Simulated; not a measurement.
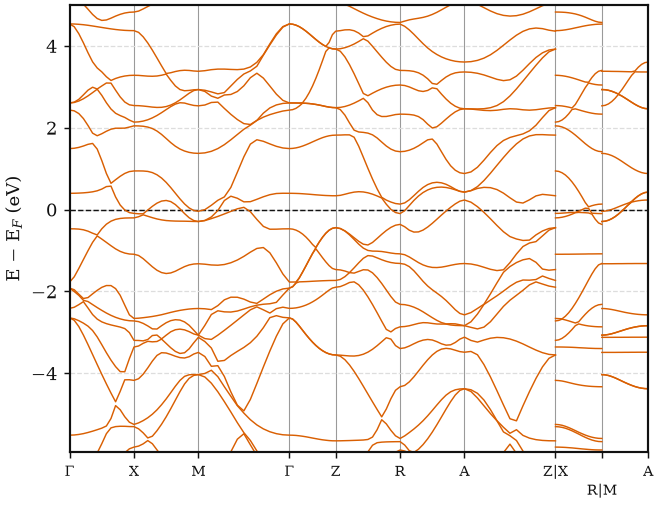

Band structure. Energies are counted from the Fermi level.

Question: Which Bravais lattice do the labels of the path belong to?

Answer: A primitive tetragonal lattice: the path Γ–X–M–Γ–Z–R–A–Z|X–R|M–A runs through the special points of its Brillouin zone.

Structure: VRuN₃, space group P4mm (No. 99), 5 atoms in the cell.

Level of theory: DFT PBE, scalar-relativistic, plane waves, PAW, no spin polarisation, 12×12×8 k mesh.

Question: Is there a gap at the Fermi level?

Answer: A metal: bands cross the Fermi level along this path.

Question: By band count a gap could open at this filling. What closes it?

Answer: The last band that the electron count would fill rises to 0.23 eV above the Fermi level at A, leaving holes there, and the next band dips to 0.29 eV below it at M, holding electrons: an overlap of 0.53 eV.

Question: Which levels at Z lie nearest to the Fermi level?

Answer: At Z the nearest levels lie 0.44 eV below and 0.34 eV above the Fermi level.

The run has no spin polarisation, so a magnetic state may lie lower. The structure is an invented one, so it need not be a known or stable phase.

The PBE single point behind this (5 atoms in its input) needed 3.5 min of wall time on one thread of AMD EPYC (Zen 3), with a peak memory of 0.57 GiB. The command was `dft run input.yaml --threads 1 --pin off --max-ram 2560MiB --backend cpu --events-out ev --progress --plain --runs-dir out`. The host was shared, so the time is rough. The program was a development build.
